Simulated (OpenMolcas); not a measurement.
**Ho³⁺ among point charges: CASSCF levels and susceptibility**

How does a field of 6 point charges split the states of Ho³⁺, and what χT follows?

Program: OpenMolcas 26.06. Level of theory: state-averaged CASSCF, spin-orbit coupling by RASSI with atomic mean-field integrals. These are calculated values, not measurements, unless marked.

### Step 1. What is computed

| Property | Result |
| --- | --- |
| Species | Ho³⁺ (holmium, Z = 67, 64 electrons) |
| Basis | ANO-RCC-VTZP [8s7p5d3f2g1h], 104 functions |
| Scalar Hamiltonian | DKH2, point nucleus |
| Inactive shells | 1s 2s 2p 3s 3p 3d 4s 4p 4d 5s 5p |
| Active space | 10 electrons in 7 orbitals (4f) |
| Some configurations of this space | 4f10 |
| Orbitals | optimised for the highest spin of each parity, averaged over all roots |

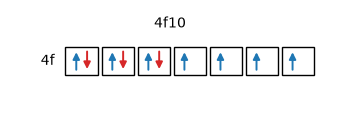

Outer shells as boxes.

The ion sits among 6 point charges of -0.5 e arranged as a trigonal antiprism (D3d), 2.69 Å from the ion, with a polar angle of 49.8° against the regular 54.74°.

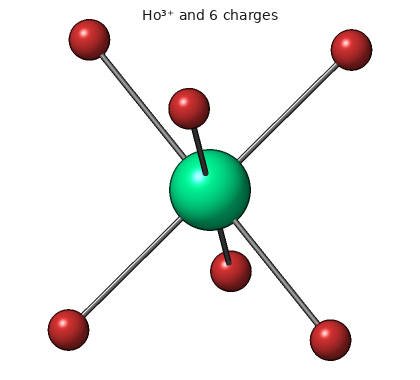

The ion and the point charges (red).

Each step is its own input file, run in one work folder so that later steps find the files of earlier ones. Labels, J, g values, rates, χT and fits are worked out afterwards by a script from the matrices that RASSI stores. The input lists half of the charges; inversion (Group=XYZ) makes the rest.

### Step 2. One- and two-electron integrals

The input, a.inp:

```
&GATEWAY
Coord
1

Ho 0.0 0.0 0.0
Basis=ANO-RCC-VTZP
Group=XYZ
NoMove
AngMom=0.0 0.0 0.0
AMFI
XField
3 Angstrom 0
0.000000 2.054896 1.735944 -0.500000
1.779592 -1.027448 1.735944 -0.500000
1.779592 1.027448 -1.735944 -0.500000
&SEWARD
```

The program printed:

```text
Basis set label: HO.ANO-RCC...8S7P5D3F2G1H.

      Electronic valence basis set:
      ------------------
      Associated Effective Charge  67.000000 au
      Associated Actual Charge     67.000000 au
      Nuclear Model: Point charge

      Shell  nPrim  nBasis  Cartesian Spherical Contaminant
         s      25       8        X
         p      22       7        X
         d      15       5                 X
         f      11       3                 X
         g       4       2                 X
         h       2       1                 X
                  Relativistic Douglas-Kroll-Hess integrals:
                    - DKH order of Hamiltonian: 2
                    - DKH order of Properties : 0
                  Atomic mean-field integrals
```

### Step 3. Reference wave functions, quintets of even parity, 35 roots

The input, a.inp:

```
&RASSCF
FileOrb=start.orb
Symmetry=1
Spin=5
nActEl=10 0 0
Inactive=15 12
Ras2=0 7
CIRoot=35 35 1
SDav=35
CIMx=300
Iter=120 100
PrWF=0.3
OrbListing=Nothing
MaxOrb=0
>>> COPY $Project.JobIph JOB001
```

start.orb holds the contracted functions of the basis, ordered by shell, or the orbitals of the step before.

The program printed (excerpt; [...] marks lines left out):

```text
[...]
      Number of active orbitals                  7
[...]
      Spin quantum number                      2.0
[...]
      Active orbitals                            0   7
[...]
      Number of CSFs                            35
      Number of root(s) required                35
[...]
      Convergence after 10 iterations
[...]
      Natural orbitals and occupation numbers for root  1
      sym 2:   1.463654   1.681920   1.318080   1.000000   1.318080   1.681920   1.536346
      Natural orbitals and occupation numbers for root  2
      sym 2:   1.522960   1.669744   1.330068   1.002746   1.330068   1.669744   1.474670
      Natural orbitals and occupation numbers for root  3
      sym 2:   1.479818   1.519575   1.025629   1.961885   1.025746   1.480333   1.507015
::    RASSCF root number  1 Total energy: -12605.34418026
::    RASSCF root number  2 Total energy: -12605.34417948
::    RASSCF root number  3 Total energy: -12605.34414504
[...]
::    RASSCF root number 27 Total energy: -12605.21574953
::    RASSCF root number 28 Total energy: -12605.21574953
::    RASSCF root number 29 Total energy: -12605.21571643
::    RASSCF root number 30 Total energy: -12605.21561862
```

### Step 4. CASSCF: triplets of even parity, 162 roots

The input, a.inp:

```
&RASSCF
FileOrb=start.orb
Symmetry=1
Spin=3
nActEl=10 0 0
Inactive=15 12
Ras2=0 7
CIRoot=162 162 1
SDav=210
CIMx=300
Iter=120 100
PrWF=0.3
OrbListing=Nothing
MaxOrb=0
CIOnly
>>> COPY $Project.JobIph JOB002
```

The program printed (excerpt; [...] marks lines left out):

```text
[...]
      Number of active orbitals                  7
[...]
      Spin quantum number                      1.0
[...]
      Active orbitals                            0   7
[...]
      Number of CSFs                           210
      Number of root(s) required               162
[...]
      Natural orbitals and occupation numbers for root  1
      sym 2:   1.455143   1.443366   1.437562   1.427548   1.399409   1.399409   1.437562
      Natural orbitals and occupation numbers for root  2
      sym 2:   1.410953   1.454522   1.463067   1.440309   1.406457   1.397866   1.426825
      Natural orbitals and occupation numbers for root  3
      sym 2:   1.461870   1.398608   1.454069   1.403001   1.428538   1.412282   1.441632
::    RASSCF root number  1 Total energy: -12605.24677829
::    RASSCF root number  2 Total energy: -12605.24677788
::    RASSCF root number  3 Total energy: -12605.24677788
[...]
::    RASSCF root number 27 Total energy: -12605.20951428
::    RASSCF root number 28 Total energy: -12605.20951428
::    RASSCF root number 29 Total energy: -12605.20942918
::    RASSCF root number 30 Total energy: -12605.20942302
```

CIOnly: the orbitals of an earlier block are kept, and only the CI is solved.

### Step 5. CASSCF: singlets of even parity, 162 roots

The input, a.inp:

```
&RASSCF
FileOrb=start.orb
Symmetry=1
Spin=1
nActEl=10 0 0
Inactive=15 12
Ras2=0 7
CIRoot=162 162 1
SDav=196
CIMx=300
Iter=120 100
PrWF=0.3
OrbListing=Nothing
MaxOrb=0
CIOnly
>>> COPY $Project.JobIph JOB003
```

The program printed (excerpt; [...] marks lines left out):

```text
[...]
      Number of active orbitals                  7
[...]
      Spin quantum number                      0.0
[...]
      Active orbitals                            0   7
[...]
      Number of CSFs                           196
      Number of root(s) required               162
[...]
      Natural orbitals and occupation numbers for root  1
      sym 2:   1.582477   1.323652   1.323652   1.042294   1.582478   1.565417   1.580030
      Natural orbitals and occupation numbers for root  2
      sym 2:   1.584016   1.349757   1.376462   1.110386   1.784008   1.263876   1.531495
      Natural orbitals and occupation numbers for root  3
      sym 2:   1.371825   1.354671   1.512777   1.110264   1.266901   1.782879   1.600682
::    RASSCF root number  1 Total energy: -12605.18753224
::    RASSCF root number  2 Total energy: -12605.18752109
::    RASSCF root number  3 Total energy: -12605.18752109
[...]
::    RASSCF root number 27 Total energy: -12605.15588964
::    RASSCF root number 28 Total energy: -12605.15588964
::    RASSCF root number 29 Total energy: -12605.15565719
::    RASSCF root number 30 Total energy: -12605.15565719
```

CIOnly: the orbitals of an earlier block are kept, and only the CI is solved.

### Step 6. State interaction with spin-orbit coupling

The input, a.inp:

```
&RASSI
NrOfJobIphs=3 30 99 31
1 2 3 4 5 6 7 8 9 10 11 12 13 14 15 16 17 18 19 20 21 22 23 24 25 26 27
28 29 30
1 2 3 4 5 6 7 8 9 10 11 12 13 14 15 16 17 18 19 20 21 22 23 24 25 26 27
28 29 30 31 32 33 34 35 36 37 38 39 40 41 42 43 44 45 46 47 48 49 50 51
52 53 54 55 56 57 58 59 60 61 62 63 64 65 66 67 68 69 70 71 72 73 74 75
76 77 78 79 80 81 82 83 84 85 86 87 88 89 90 91 92 93 94 95 96 97 98 99
1 2 3 4 5 6 7 8 9 10 11 12 13 14 15 16 17 18 19 20 21 22 23 24 25 26 27
28 29 30 31
IphNames
JOB001
JOB002
JOB003
EJob
SpinOrbit
DIPRint=1.0
SOCoupling=1000.0
Subsets=2
Property=9
'ANGMOM' 1 'ANGMOM' 2 'ANGMOM' 3 'MLTPL  1' 1 'MLTPL  1' 2 'MLTPL  1' 3
'AMFI' 1 'AMFI' 2 'AMFI' 3
SOProperty=3
'ANGMOM' 1 'ANGMOM' 2 'ANGMOM' 3
```

The program printed:

```text
SPIN-FREE ENERGIES:
  (Shifted by EMIN (a.u.) =     -12605.3441802628)

 SF State       Relative EMIN(au)   Rel lowest level(eV)    D:o, cm**(-1)      L_eff

     1             0.0000000000        0.0000000000              0.0000         6.0
     2             0.0000007799        0.0000212226              0.1712         6.0
     3             0.0000352196        0.0009583732              7.7298         6.0
     4             0.0000352196        0.0009583732              7.7298         6.0
     5             0.0001142153        0.0031079554             25.0674         6.0
     6             0.0001142153        0.0031079554             25.0674         6.0
     7             0.0002240399        0.0060964360             49.1711         6.0
     8             0.0002314819        0.0062989427             50.8044         6.0
     9             0.0003102623        0.0084426663             68.0947         6.0
    10             0.0003102623        0.0084426663             68.0947         6.0
    11             0.0003639929        0.0099047517             79.8872         6.0
    12             0.0003639929        0.0099047517             79.8872         6.0
    13             0.0003831105        0.0104249668             84.0830         6.0
    14             0.0815202011        2.2182776794          17891.6161         3.0
    15             0.0815426986        2.2188898666          17896.5537         3.0
    16             0.0815426986        2.2188898666          17896.5537         3.0
    17             0.0816847504        2.2227552925          17927.7305         3.0
    18             0.0816847504        2.2227552925          17927.7305         3.0
    19             0.0817345282        2.2241098174          17938.6555         0.0
    20             0.0820768420        2.2334246483          18013.7846         3.0
    21             0.0820824092        2.2335761415          18015.0065         3.0
    31             0.0974019730        2.6504427093          21377.2621         7.0
    32             0.0974023814        2.6504538215          21377.3518         7.0
    33             0.0974023814        2.6504538215          21377.3518         7.0
    34             0.0974040384        2.6504989104          21377.7154         7.0
    35             0.0974040384        2.6504989104          21377.7154         7.0
    36             0.0974067065        2.6505715139          21378.3010         7.0
    37             0.0974117785        2.6507095297          21379.4142         7.0
    38             0.0974194419        2.6509180615          21381.0961         7.0
    39             0.0974194419        2.6509180615          21381.0961         7.0
    40             0.0974355747        2.6513570577          21384.6368         7.0
    41             0.0974355747        2.6513570577          21384.6368         7.0
    42             0.0974593762        2.6520047283          21389.8607         7.0
    43             0.0974594937        2.6520079253          21389.8864         7.0
    44             0.0974941355        2.6529505776          21397.4894         7.0
    45             0.0974941355        2.6529505776          21397.4894         7.0
    46             0.1243199621        3.3829185067          27285.0779         5.0
    47             0.1243199621        3.3829185067          27285.0779         5.0
    48             0.1243872846        3.3847504462          27299.8534         5.0
    49             0.1243872846        3.3847504462          27299.8534         5.0
Eigenvalues of complex Hamiltonian:
   -----------------------------------
  (Shifted by EMIN (a.u.) =     -12605.3441802628)

 SO State       Relative EMIN(au)   Rel lowest level(eV)    D:o, cm**(-1)     J-value

     1            -0.0364042040        0.0000000000              0.0000         2.9
     2            -0.0364042040        0.0000000000              0.0000         2.9
     3            -0.0363865883        0.0004793484              3.8662         4.6
     4            -0.0363865883        0.0004793484              3.8662         4.6
     5            -0.0363433838        0.0016550030             13.3485         5.7
     6            -0.0363431633        0.0016610029             13.3969         5.7
     7            -0.0362744354        0.0035311851             28.4809         6.2
     8            -0.0362744354        0.0035311851             28.4809         6.2
     9            -0.0362107405        0.0052644099             42.4603         6.9
    10            -0.0362107405        0.0052644099             42.4603         6.9
    11            -0.0361568892        0.0067297791             54.2793         7.3
    12            -0.0361536461        0.0068180280             54.9911         7.4
    13            -0.0361118872        0.0079543476             64.1561         7.7
    14            -0.0361118872        0.0079543475             64.1561         7.7
    15            -0.0360843674        0.0087031996             70.1960         7.9
    16            -0.0360843673        0.0087032001             70.1960         7.9
    17            -0.0360749244        0.0089601562             72.2685         8.0
    18            -0.0130437006        0.6356716819           5127.0379         2.3
    19            -0.0130437006        0.6356716819           5127.0379         2.3
    20            -0.0130067190        0.6366780017           5135.1544         4.1
    21            -0.0130066926        0.6366787214           5135.1602         4.1
    22            -0.0129535396        0.6381250869           5146.8259         5.1
    23            -0.0129535396        0.6381250869           5146.8259         5.1
    24            -0.0128921329        0.6397960500           5160.3032         5.8
    25            -0.0128921329        0.6397960500           5160.3032         5.8
    26            -0.0128364473        0.6413113321           5172.5247         6.4
    27            -0.0128325155        0.6414183227           5173.3877         6.3
    28            -0.0127880979        0.6426269859           5183.1362         6.7
    29            -0.0127880979        0.6426269861           5183.1362         6.7
    30            -0.0127582042        0.6434404362           5189.6971         6.9
    31            -0.0127582041        0.6434404370           5189.6971         6.9
    32            -0.0127478860        0.6437212076           5191.9617         7.0
    33             0.0039566359        1.0982744062           8858.1805         2.0
    34             0.0039566477        1.0982747270           8858.1831         2.0
    35             0.0040100004        1.0997265256           8869.8926         3.7
    36             0.0040100004        1.0997265257           8869.8926         3.7
    37             0.0040740906        1.1014705110           8883.9588         4.7
    38             0.0040740906        1.1014705110           8883.9588         4.7
    39             0.0041344712        1.1031135504           8897.2108         5.3
    40             0.0041411835        1.1032962011           8898.6840         5.3
    41             0.0041917772        1.1046729263           8909.7880         5.7
Weights of the five most important spin-orbit-free states for each spin-orbit state.

 SO State  Total energy (au)           Spin-free states, spin, and weights
 -------------------------------------------------------------------------------------------------------
    1        -0.036404       2 2.0  0.4435    1 2.0  0.4426   45 1.0  0.0226   44 1.0  0.0226    5 2.0  0.0191
    2        -0.036404       2 2.0  0.4435    1 2.0  0.4426   44 1.0  0.0226   45 1.0  0.0226    6 2.0  0.0191
    3        -0.036387       4 2.0  0.3366    3 2.0  0.3366    1 2.0  0.1260    2 2.0  0.1256   42 1.0  0.0188
    4        -0.036387       3 2.0  0.3366    4 2.0  0.3366    1 2.0  0.1260    2 2.0  0.1256   42 1.0  0.0188
    5        -0.036343       6 2.0  0.2496    5 2.0  0.2496    4 2.0  0.1912    3 2.0  0.1912    1 2.0  0.0580
    6        -0.036343       5 2.0  0.2503    6 2.0  0.2503    3 2.0  0.1907    4 2.0  0.1907    2 2.0  0.0575
    7        -0.036274       6 2.0  0.2022    5 2.0  0.2022    8 2.0  0.1981    7 2.0  0.1977    4 2.0  0.0621
    8        -0.036274       5 2.0  0.2022    6 2.0  0.2022    8 2.0  0.1981    7 2.0  0.1977    3 2.0  0.0621
    9        -0.036211       7 2.0  0.2160    8 2.0  0.2147    9 2.0  0.1350   10 2.0  0.1350    6 2.0  0.1325
   10        -0.036211       7 2.0  0.2160    8 2.0  0.2147   10 2.0  0.1350    9 2.0  0.1350    5 2.0  0.1325
   11        -0.036157       7 2.0  0.2620    9 2.0  0.2085   10 2.0  0.2085   11 2.0  0.0895   12 2.0  0.0895
   12        -0.036154       8 2.0  0.2679   10 2.0  0.2099    9 2.0  0.2099   11 2.0  0.0878   12 2.0  0.0878
```

Time for these steps: 87 s (1 thread, shared host).

States without spin-orbit coupling:

```tsv
state	degeneracy	E (cm-1)	free-ion L (%)
quintet	2	0	I (100)
5E	2	8	I (100)
5E	2	25	I (100)
5A2	1	49	I (100)
5A1	1	51	I (100)
5E	2	68	I (100)
5E	2	80	I (100)
5A1	1	84	I (100)
5A2	1	17892	F (100)
5E	2	17896	F (100)
5E	2	17928	F (100)
5A1	1	17939	S (100)
5A1	1	18014	F (100)
5A2	1	18015	F (100)
triplet	5	21377	K (100)
3A1	1	21378	K (100)
3A2	1	21379	K (100)
3E	2	21381	K (100)
3E	2	21385	K (100)
triplet	2	21390	K (100)
3E	2	21397	K (100)
3E	2	27285	H (100)
3E	2	27300	H (100)
3A2	1	27324	H (100)
```

With spin-orbit coupling:

```tsv
E (cm-1)	Degeneracy	Label	2S+1	J	abs mJ (%)	g
0.0	2	E	5	8.00	8 (91)	0.00 0.00 19.24
3.9	2	E	5	8.00	7 (92)	0.00 0.00 16.84
13.4	2		5	8.00	6 (94)	0.00 0.00 14.47
28.5	2	E	5	8.00	5 (87)	0.00 0.00 12.72
42.5	2	E	5	8.00	4 (89)	0.00 0.00 10.21
54.3	1	A2	5	8.00	3 (94)	
55.0	1	A1	5	8.00	3 (88)	
64.2	2	E	5	8.00	2 (92)	0.00 0.00 5.12
70.2	2	E	5	8.00	1 (93)	0.00 0.00 2.56
72.3	1	A1	5	8.00	0 (94)	
5127	2	E	5	7.00	7 (98)	0.00 0.00 16.34
5135	2		5	7.00	6 (98)	0.00 0.00 13.93
5147	2	E	5	7.00	5 (97)	0.00 0.00 11.55
5160	2	E	5	7.00	4 (95)	0.00 0.00 9.29
5173	1	A2	5	7.00	3 (92)	
5173	1	A1	5	7.00	3 (98)	
5183	2	E	5	7.00	2 (94)	0.00 0.00 4.66
5190	2	E	5	7.00	1 (94)	0.00 0.00 2.33
5192	1	A2	5	7.00	0 (94)	
8858	1	A1	5	6.00	6 (100)	
8858	1	A2	5	6.00	6 (100)	
8870	2	E	5	6.00	5 (99)	0.00 0.00 10.66
8884	2	E	5	6.00	4 (98)	0.00 0.00 8.45
8897	1	A1	5	6.00	3 (95)
```

The table of states holds 24 of 99 computed; the rest, higher up, is left out. Principal g values are given for doublets only; a zero marks a field direction without first-order Zeeman splitting.

Powder χT (cm³ K/mol): 12.67 at 2 K, 13.12 at 5 K, 13.41 at 10 K, 13.66 at 20 K, 13.85 at 50 K, 13.91 at 100 K, 13.92 at 150 K, 13.93 at 200 K, 13.93 at 250 K, 13.93 at 300 K.

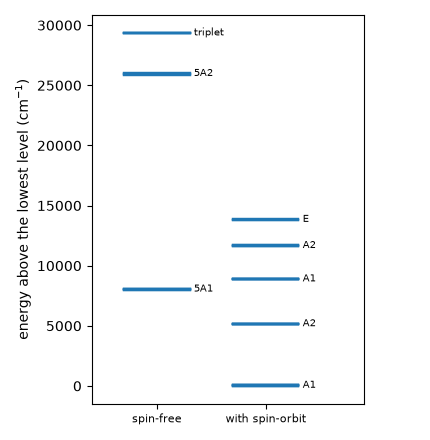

The states in the field without (left) and with (right) spin-orbit coupling.

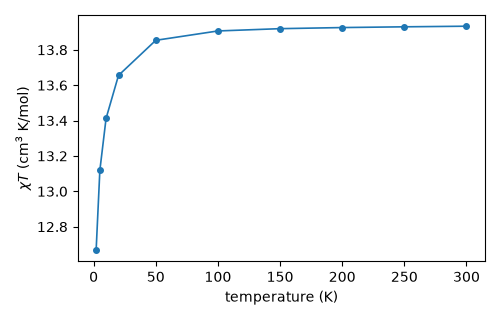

χT against temperature.

### Step 7. Outcome

```
                                            quantity                                value
                                              method                               CASSCF
                              spin-free ground state  quintet, 2-fold in its orbital part
first state of the same spin within the active space                      5E at 7.64 cm⁻¹
                                        lowest level      2-fold E, g = 0.00, 0.00, 19.24
                                          next level                             3.9 cm⁻¹
                                         χT at 300 K                      13.93 cm³ K/mol
                           effective moment at 300 K                             10.56 μB
```

What this shows: The spin-free ground state (quintet) comes to 100 % from free-ion I terms and keeps the highest spin of the shell. The triplets, singlets rest on orbitals optimised for another spin in at least one step, which raises them against the optimised states. Not all states of the active space went into the spin-orbit step. High states of lower spin are left out of the spin-orbit mixing, and CASSCF puts spin-flip levels too high. This is an electrostatic model: the charges have no orbitals.

Timing: the OpenMolcas run behind this needed 87 s of wall time on one thread (processor not recorded).
